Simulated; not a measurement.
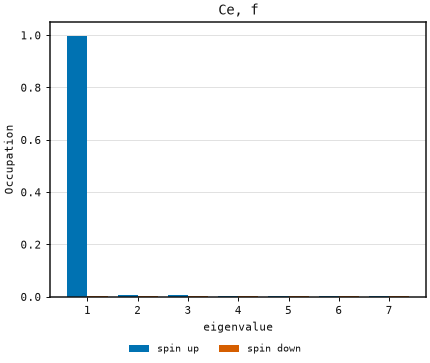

Eigenvalues of the local occupation matrix of the f shell (Löwdin-orthogonalised atomic projectors).

Structure: Ce, space group P6_3/mmc, 2 atoms in the cell, a database entry, rescaled; a = 3.71 Å, b = 3.71 Å, c = 6.05 Å, α = 90.00°, β = 90.00°, γ = 60.00°.

Level of theory: DFT with a composed functional (r2SCAN exchange, PBE correlation), PAW plane waves, Ueff = 6.07 eV on Ce f, spin-polarised, 6×6×3 k mesh, Fermi-Dirac smearing of 0.036 eV.

Question: What configuration do these occupations show?

Answer: Counting eigenvalues over 0.6 as filled, Ce has 1 filled f state (f¹), 1 up and 0 down; the eigenvalues sum to 1.0.

This magnetic state lies 12 meV an atom above the lowest one found.

Run time: the run behind this (2 atoms in its input) took 2.6 min (wall time) on one thread (processor not recorded). The program was a development build.
